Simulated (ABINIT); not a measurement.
# A GW chain in ABINIT: SiO2 (P6_322), part 3 of 3

Aim: the G0W0 gap of SiO2 (P6_322) on LDA, step by step.

ABINIT 10.8.3; LDA and many-body steps on it, plane waves. Known limits of the many-body steps: not at the basis limit; coarse k mesh.

So far. Step 3 (Bands along the symmetry lines): The gap is 5.418 eV, −0.052 eV from the run before at this level. Step 4 (Empty states on the mesh, 3×3×1 mesh, 783 bands): On this mesh the gap is 5.470 eV.

### Step 5. Screening, 3×3×1 mesh, 713 bands, screening to 201.4 eV

The RPA dielectric matrix is built and inverted for each q.

This step: RPA screening on LDA, plane waves, norm-conserving pseudopotentials.

Input file run.abi:

```
acell 3*1.0 Angstrom
rprim 
  5.069073888499 -0.000000000025 0.000000000000
  -2.534536944228 4.389946761113 0.000000000000
  0.000000000000 0.000000000000 8.558488540000
ntypat 2
znucl 14 8
natom 12
typat 1 1 1 1 2 2 2 2 2 2 2 2
xred 
  0.666666666667 0.333333333333 0.937125800000
  0.666666666667 0.333333333333 0.562874200000
  0.333333333333 0.666666666667 0.062874200000
  0.333333333333 0.666666666667 0.437125800000
  0.000000000000 0.421258740000 0.000000000000
  0.421258740000 0.421258740000 0.500000000000
  0.578741260000 0.000000000000 0.500000000000
  0.578741260000 0.578741260000 0.000000000000
  0.000000000000 0.578741260000 0.500000000000
  0.666666666667 0.333333333333 0.750000000000
  0.333333333333 0.666666666667 0.250000000000
  0.421258740000 0.000000000000 0.000000000000
pp_dirpath "pseudos"
pseudos "Si.upf, O.upf"
ecut 36
ngkpt 3 3 1
nshiftk 1
shiftk 0 0 0
kptopt 1
chksymbreak 0
istwfk *1
occopt 1
irdwfk 1
optdriver 3
nband 713
ecuteps 7.4
inclvkb 2
awtr 1
symchi 1
indata_prefix "in"
outdata_prefix "out"
tmpdata_prefix "tmp"
```

Started as:

```
OMP_NUM_THREADS=1 mpirun -n 4 abinit run.abi > log
```

Numbers of over 12 decimals in the logs are rounded to 6 here.

What it wrote:

```text
.Version 10.8.3 of ABINIT. v10.8.2 released Aug 2026.

 Symmetries : space group P6_3 2 2 (#182); Bravais hP (primitive hexag.)
[... echo of the input left out ...]
== DATASET  1 ==================================================================
-   mpi_nproc: 4, omp_nthreads: 1 (-1 if OMP is not activated)

--- !DatasetInfo
iteration_state: {dtset: 1, }
dimensions: {natom: 12, nkpt: 3, mband: 713, nsppol: 1, nspinor: 1, nspden: 1, mpw: 13285, }
cutoff_energies: {ecut:  36.0, pawecutdg:  -1.0, }
electrons: {nelect:   6.40000000E+01, charge:   0.00000000E+00, occopt:   1.00000000E+00, tsmear:   1.00000000E-02, }

 SCREENING: Calculation of the susceptibility and dielectric matrices

 Based on a program developped by R.W. Godby, V. Olevano, G. Onida, and L. Reining.
 Incorporated in ABINIT by V. Olevano, G.-M. Rignanese, and M. Torrent.
.Using double precision arithmetic ; gwpc =  8

[... cell and pseudopotentials left out ...]
--------------------------------------------------------------------------------

 ==== K-mesh for the wavefunctions ====
 Number of points in the irreducible wedge :     3
[... list of points left out ...]
 Together with 12 symmetry operations and time-reversal symmetry
 yields     9 points in the full Brillouin Zone.

 ==== Q-mesh for the screening function ====
 Number of points in the irreducible wedge :     3
[... list of points left out ...]
 Together with 12 symmetry operations and time-reversal symmetry
 yields     9 points in the full Brillouin Zone.

 setmesh: FFT mesh size selected  =    36x   36x   64
          total number of points  =        82944

 vcoul_init : cutoff-mode = AUXILIARY_FUNCTION
 q-points for optical limit:   1
     1)      0.000010    0.000020    0.000030

- screening: taking advantage of time-reversal symmetry
- Maximum band index for partially occupied states nbvw = 32
- Remaining bands to be divided among processors   nbcw = 681
- Number of bands treated by each node ~170

 Number of electrons calculated from density =   64.0000; Expected =   64.0000
 average of density, n =  0.049796
 r_s =    1.6862
 omega_plasma =   21.5256 [eV]

 calculating chi0 at frequencies [eV] :
  1    0.000000E+00    0.000000E+00
  2    0.000000E+00    2.152558E+01

--------------------------------------------------------------------------------
  q-point number  1        q = ( 0.000000, 0.000000, 0.000000) [r.l.u.]
--------------------------------------------------------------------------------
[... chi0 elements left out ...]
 For q-point:  0.000010 0.000020 0.000030
  dielectric constant =   2.0707
  dielectric constant without local fields =   2.2646

  Average fulfillment of the sum rule on Im[epsilon] for q-point    1 :     85.22  [%]
[... wings left out ...]
  q-point number  2        q = ( 0.333333, 0.000000, 0.000000) [r.l.u.]
--------------------------------------------------------------------------------
[... chi0 elements left out ...]
  Average fulfillment of the sum rule on Im[epsilon] for q-point    2 :     86.77  [%]

 [... 1 further q-points ...]
```

Run time: 11 min. Hardware: 4 MPI ranks of Arm Neoverse V1, shared host; peak memory 4.7 GiB.

This step gave:

* ε∞ with local fields, on this mesh, along the program's q direction: 2.071
* the same without local fields: 2.265
* plasma frequency: 21.53 eV
* plane waves in the screening matrix: 1237

Local fields lower ε∞ by 9 %. On a Γ-centred mesh this coarse the value itself is usually too large, while a short band sum pulls it down.

### Step 6. Self-energy, 3×3×1 mesh, 713 bands, screening to 201.4 eV

The self-energy is evaluated for the states that the input lists, and the levels follow from it, in one-shot runs by the linearised quasiparticle equation.

This step: G0W0 on LDA, plane waves, norm-conserving pseudopotentials.

run.abi, as its differences from that of step 5:

```diff
@@ -33,8 +33,17 @@
 irdwfk 1
-optdriver 3
+optdriver 4
 nband 713
+gwcalctyp 0
+ecutsigx 36
+symsigma 1
+nkptgw 2
+kptgw 
+  0.3333333333 0.0000000000 0.0000000000
+  0.0000000000 0.0000000000 0.0000000000
+bdgw 
+  31 34
+  31 34
 ecuteps 7.4
-inclvkb 2
-awtr 1
-symchi 1
+irdscr 1
+ppmodel 1
 indata_prefix "in"
```

What it wrote:

```text
.Version 10.8.3 of ABINIT. v10.8.2 released Aug 2026.

 Symmetries : space group P6_3 2 2 (#182); Bravais hP (primitive hexag.)
[... echo of the input left out ...]
== DATASET  1 ==================================================================
-   mpi_nproc: 4, omp_nthreads: 1 (-1 if OMP is not activated)

--- !DatasetInfo
iteration_state: {dtset: 1, }
dimensions: {natom: 12, nkpt: 3, mband: 713, nsppol: 1, nspinor: 1, nspden: 1, mpw: 13285, }
cutoff_energies: {ecut:  36.0, pawecutdg:  -1.0, }
electrons: {nelect:   6.40000000E+01, charge:   0.00000000E+00, occopt:   1.00000000E+00, tsmear:   1.00000000E-02, }

 SIGMA: Calculation of the GW corrections

 Based on a program developped by R.W. Godby, V. Olevano, G. Onida, and L. Reining.
 Incorporated in ABINIT by V. Olevano, G.-M. Rignanese, and M. Torrent.
.Using double precision arithmetic ; gwpc =  8

[... cell and pseudopotentials left out ...]
--------------------------------------------------------------------------------

 ==== K-mesh for the wavefunctions ====
 Number of points in the irreducible wedge :     3
[... list of points left out ...]
 Together with 12 symmetry operations and time-reversal symmetry
 yields     9 points in the full Brillouin Zone.

 ==== Q-mesh for screening function ====
 Number of points in the irreducible wedge :     3
[... list of points left out ...]
 Together with 12 symmetry operations and time-reversal symmetry
 yields     9 points in the full Brillouin Zone.

 vcoul_init : cutoff-mode = AUXILIARY_FUNCTION
 q-points for optical limit:   1
     1)      0.000010    0.000020    0.000030
 setmesh: FFT mesh size selected  =    45x   45x   90
          total number of points  =       182250

 Number of electrons calculated from density =   64.0000; Expected =   64.0000
 average of density, n =  0.049796
 r_s =    1.6862
 omega_plasma =   21.5256 [eV]

 === KS Band Gaps ===
  >>>> For spin  1
   Minimum direct gap =   5.4724 [eV], located at k-point      :   0.0000  0.0000  0.0000
   Fundamental gap    =   5.4703 [eV], Top of valence bands at :   0.3333  0.0000  0.0000
                                       Bottom of conduction at :   0.0000  0.0000  0.0000
 SIGMA fundamental parameters:
 PLASMON POLE MODEL  1
 number of plane-waves for SigmaX                13285
 number of plane-waves for SigmaC and W           1237
 number of plane-waves for wavefunctions         13285
 number of bands                                   713
 number of independent spin polarizations            1
 number of spinorial components                      1
 number of k-points in IBZ                           3
 number of q-points in IBZ                           3
 number of symmetry operations                      12
 number of k-points in BZ                            9
 number of q-points in BZ                            9
 number of frequencies for dSigma/dE                 9
 frequency step for dSigma/dE [eV]                0.25
 number of omega for Sigma on real axis              0
 max omega for Sigma on real axis  [eV]           0.00
 zcut for avoiding poles [eV]                     0.10

 EPSILON^-1 parameters (SCR file):
 dimension of the eps^-1 matrix on file           1237
 dimension of the eps^-1 matrix used              1237
 number of plane-waves for wavefunctions         13285
 number of bands                                   713
 number of q-points in IBZ                           3
 number of frequencies                               2
 number of real frequencies                          1
 number of imag frequencies                          1

 matrix elements of self-energy operator (all in [eV])

 Perturbative Calculation

--- !SelfEnergy_ee
iteration_state: {dtset: 1, }
kpoint     : [   0.333,    0.000,    0.000, ]
spin       : 1
KS_gap     :    6.713
QP_gap     :   10.046
Delta_QP_KS:    3.332
data: !SigmaeeData |
     Band     E0 <VxcDFT>   SigX SigC(E0)      Z dSigC/dE  Sig(E)    E-E0       E
       31  -1.864 -19.328 -25.260   3.537   0.810  -0.234 -21.269  -1.941  -3.805
       32  -1.391 -19.943 -25.830   3.574   0.810  -0.235 -21.817  -1.874  -3.265
       33   5.322  -9.590  -5.204  -2.723   0.877  -0.140  -8.131   1.458   6.781
       34   7.093  -8.093  -3.918  -2.590   0.884  -0.132  -6.692   1.401   8.494

--- !SelfEnergy_ee
iteration_state: {dtset: 1, }
kpoint     : [   0.000,    0.000,    0.000, ]
spin       : 1
KS_gap     :    5.472
QP_gap     :    8.702
Delta_QP_KS:    3.230
data: !SigmaeeData |
     Band     E0 <VxcDFT>   SigX SigC(E0)      Z dSigC/dE  Sig(E)    E-E0       E
       31  -1.393 -19.924 -25.813   3.573   0.810  -0.235 -21.799  -1.876  -3.269
       32  -1.393 -19.924 -25.813   3.573   0.810  -0.235 -21.799  -1.876  -3.269
       33   4.079  -8.958  -4.713  -2.710   0.882  -0.134  -7.604   1.354   5.433
       34   6.353 -11.717  -6.455  -3.253   0.862  -0.160  -9.985   1.732   8.085

== END DATASET(S) ==============================================================
================================================================================

 -outvars: echo values of variables after computation  --------
           etotal      0.0000000000E+00
            nband         713
             nkpt           3
          spgroup         182
 [... the other variables as echoed above ...]

 Calculation completed.
```

It took 7.5 min on 4 MPI ranks; peak memory 4.9 GiB; 30 min of CPU time.

This step gave:

```
G0W0 gap on the points computed              : 8.698 eV
starting gap on the mesh                     : 5.470 eV
k of the valence top                         : 0.3333, 0, 0
k of the conduction bottom                   : 0, 0, 0
Z at the valence top                         : 0.81
Z at the conduction bottom                   : 0.882
least direct G0W0 gap on the computed points : 8.702 eV
```

The gap on the mesh goes from 5.47 eV to 8.70 eV, a correction of +3.23 eV.

Limits: finite bands, cutoff and mesh; coarse k mesh. v1 is the top filled band, c1 the lowest empty one. The levels before and after the correction (eV, zero at the valence-band top of each column):

```tsv
	conduction bottom	valence top
Kohn-Sham	5.47	0.00
G0W0	8.70	0.00
```

```tsv
	level	energy (eV)
Kohn-Sham	(0.333 0 0) v2	-0.473
Kohn-Sham	(0.333 0 0) v1	0.000
Kohn-Sham	(0.333 0 0) c1	6.713
Kohn-Sham	(0.333 0 0) c2	8.484
Kohn-Sham	Γ v2-v1	-0.002
Kohn-Sham	Γ c1	5.470
Kohn-Sham	Γ c2	7.744
G0W0	(0.333 0 0) v2	-0.540
G0W0	(0.333 0 0) v1	0.000
G0W0	(0.333 0 0) c1	10.046
G0W0	(0.333 0 0) c2	11.759
G0W0	Γ v2-v1	-0.004
G0W0	Γ c1	8.698
G0W0	Γ c2	11.350
```

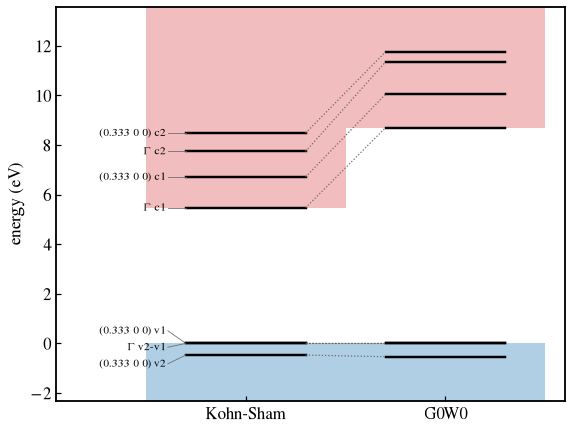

Levels before and after the correction. Shaded: valence and conduction bands.

### Step 7. Where the time went

Times are wall times on the hardware named with each run, good to a factor of about two.

```tsv
step	time	share	memory (GiB)
ground state	71 s	3 %	0.54
bands along the symmetry lines	2.2 min	5 %	0.74
empty states on the mesh	21 min	49 %	1.1
screening	11 min	26 %	4.7
self-energy	7.5 min	17 %	4.9
```

### Step 8. Outcome

| Property | Result |
| --- | --- |
| LDA gap | 5.42 eV, indirect |
| G0W0 gap on the mesh | 8.70 eV |
| G0W0 gap over the zone (rigid shift) | 8.65 eV |
| GW settings | 3×3×1 mesh, 713 bands, screening to 201.4 eV, Godby-Needs plasmon pole |
| known limits | not at the basis limit; coarse k mesh |

G0W0 moves the gap on the mesh from 5.47 eV to 8.70 eV (+3.23 eV), with Z of 0.81 and 0.88 at the edges. The mesh misses the band edges by 0.05 eV in all; a rigid shift gives 8.65 eV for the zone. Local fields lower the RPA ε∞ on this mesh from 2.26 to 2.07; a Γ-centred mesh this coarse tends to raise both, most where the direct gap is narrow, while a short band sum lowers them. Only 2 of the mesh's irreducible points were corrected, so a valley elsewhere could overtake. The dearest step here is «empty states on the mesh». Bands and cutoff are finite, so the gap is not at the basis limit. The miss can reach some tenths of an eV and take either sign; the mesh is an error of its own. In the G0W0 run levels were corrected at 2 k points alone, so a gap called «on the mesh» is the least over those, and an edge elsewhere would be missed. A denser mesh or path gives a starting gap of 5.42 eV: the GW mesh misses a band edge, so its gaps are not the fundamental one. The 3×3×1 mesh is coarse for this cell, which bears on the long-range parts of exchange and screening.

[Paths, hosts, dates, memory and timing lines, banners, echoed tables and standing remarks are left out of the program output.]

[Logs are printed without paths, hosts, clocks, repeated set-up lines and the standing remarks that a program may print on its own settings, such as how far it seeks lower states.]

[Runs of the session that timed out or met a known fault of the program may be left out.]

[Hosts, paths, dates, database ids (printed as entryN), source tags and the programs' standing remarks are cut or masked in the printed files.]

[G0W0 gaps are taken among the corrected bands and points alone; a level outside them can change the order at an edge.]

[Where the unnamed code stands beside ABINIT at settings called matched, ABINIT's density can come from a denser mesh and the files from another edition; pairs whose starting gaps differed by over 0.03 eV were left out, so agreement reads better than it is.]
